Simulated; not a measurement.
**Single-point calculation, with input and output: CH5B2Si (charge +1)**

System: CH5B2Si, charge +1.
Method: RKS r2SCAN-D4/def2-TZVPP.

The geometry comes from this level: PBE0-D4/def2-TZVP.

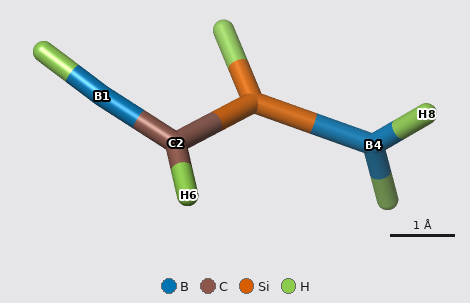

Figure 1. The structure (stick view, seen at a tilt; atoms are numbered from 1 in the order of the input). Bond lengths as drawn: B–C 1.40 Å, B–H 1.17 to 1.19 Å, B–Si 2.01 Å, C–H 1.08 Å, C–Si 1.76 Å and H–Si 1.48 Å.

Input
```yaml
crystal:
  periodic: [false, false, false]
  atoms:
    - {symbol: B, position_ang: [0.145477, 1.798343, -1.430126]}
    - {symbol: C, position_ang: [-0.138743, 1.324092, -0.148366]}
    - {symbol: Si, position_ang: [0.104486, -0.423358, -0.174430]}
    - {symbol: B, position_ang: [-0.152649, -1.660558, 1.388173]}
    - {symbol: H, position_ang: [0.408589, 2.081149, -2.538493]}
    - {symbol: H, position_ang: [-0.452665, 1.861720, 0.740015]}
    - {symbol: H, position_ang: [0.533694, -0.955814, -1.489819]}
    - {symbol: H, position_ang: [0.776097, -1.877411, 2.098313]}
    - {symbol: H, position_ang: [-1.224286, -2.148161, 1.554730]}
basis:
  gaussian: {orbitals: def2-TZVPP}
total_charge: 1
hamiltonian: {xc: r2scan, dispersion: d4}
```

Run on 2 threads of Arm Neoverse V1, 95 GiB of memory available, shared host.

Launched with:
```bash
dft run in.yaml --threads 2 --pin off --events-out ev --progress --plain --max-ram 4352MiB
```

What the program printed
```
Functional definition: r2SCAN
  name "r2SCAN"
  cite "Furness, Kaplan, Ning, Perdew & Sun, J. Phys. Chem. Lett. 11, 8208 (2020) doi:10.1021/acs.jpclett.0c02405"
  cite "Furness, Kaplan, Ning, Perdew & Sun, J. Phys. Chem. Lett. 11, 9248 (2020) doi:10.1021/acs.jpclett.0c03077"
  parent r2scan
  parameter k0 = 0.174
  parameter k1 = 0.065
  parameter a1 = 4.9479
  exchange = r2scan_x(k0 = k0, k1 = k1, a1 = a1)
  correlation = r2scan_c
1101 factors; their error is unknown
mean field evaluation 1: about -10322.3347 eV, gradient 7.8e1 eV
mean field evaluation 2: about -10287.6664 eV, gradient 1.1e2 eV
mean field evaluation 4: about -10335.8790 eV, gradient 1.7e1 eV
mean field evaluation 8: about -10336.9505 eV, gradient 1.1e-1 eV
mean field evaluation 16: about -10336.9237 eV, gradient 7.4e-4 eV
mean field -10336.92374652 eV, -379.8749410660 hartree, gradient 4.2e-5 eV, S^2 0.000000; 0 other end points of the search recorded, 0 dependent functions left out
reference -10336.92376156 eV, -379.8749416188 hartree; 17, 17 occupied and 188, 188 virtual orbitals, 1101 factors
Total energy: -10336.96089919 eV, -379.8763064014 hartree
```

Results in brief

- outcome: converged
- total energy: −10336.9609 eV
- mean-field energy: −10336.9238 eV
- dispersion energy: −0.0371 eV
- SCF solution under orbital rotations: stable
- wall time: 4.9 s (CPU time 9.3 s)
- peak memory: 0.23 GiB
